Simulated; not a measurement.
# Electron bands of TlInSe₂

A single layer of TlInSe₂ with a hexagonal cell, 5.4 Å from its lowest to its highest nuclei; a = 4.147 Å in the plane. The plot shows bands computed with PBE (a plane-wave cutoff of 420 eV and 7 × 7 × 1 k-points). Zero is the top of the valence band.

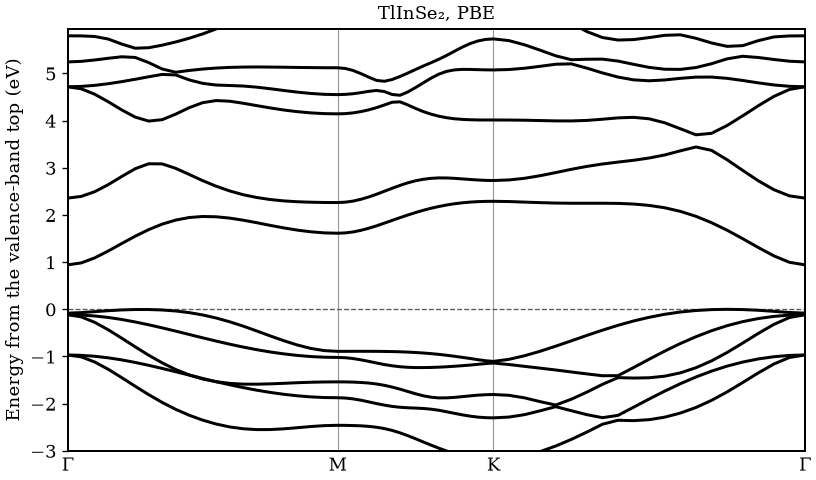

Along this path the valence-band top lies between Γ and K (about 25 % of the way from Γ) and the conduction-band bottom at Γ. That makes an indirect gap of 0.94 eV. Vertical transitions start at 1.02 eV, at Γ. Another maximum, between Γ and M (about 30 % of the way from Γ), lies only 4 meV lower. PBE as a rule gives too small a gap, so the measured one is probably larger. Spin–orbit coupling is left out.

| point | highest filled (eV) | lowest empty (eV) | difference (eV) |
| --- | --- | --- | --- |
| Γ | −0.08 | 0.94 | 1.02 |
| M | −0.89 | 1.61 | 2.50 |
| K | −1.10 | 2.29 | 3.39 |

Cost of the run (SCF and bands, PBE, TlInSe2, 4 atoms, k-mesh 7×7×1, cutoff 420 eV): 11 s of wall time on 4 threads of Intel Xeon Platinum 8375C at 2.90GHz (Ice Lake), shared host.
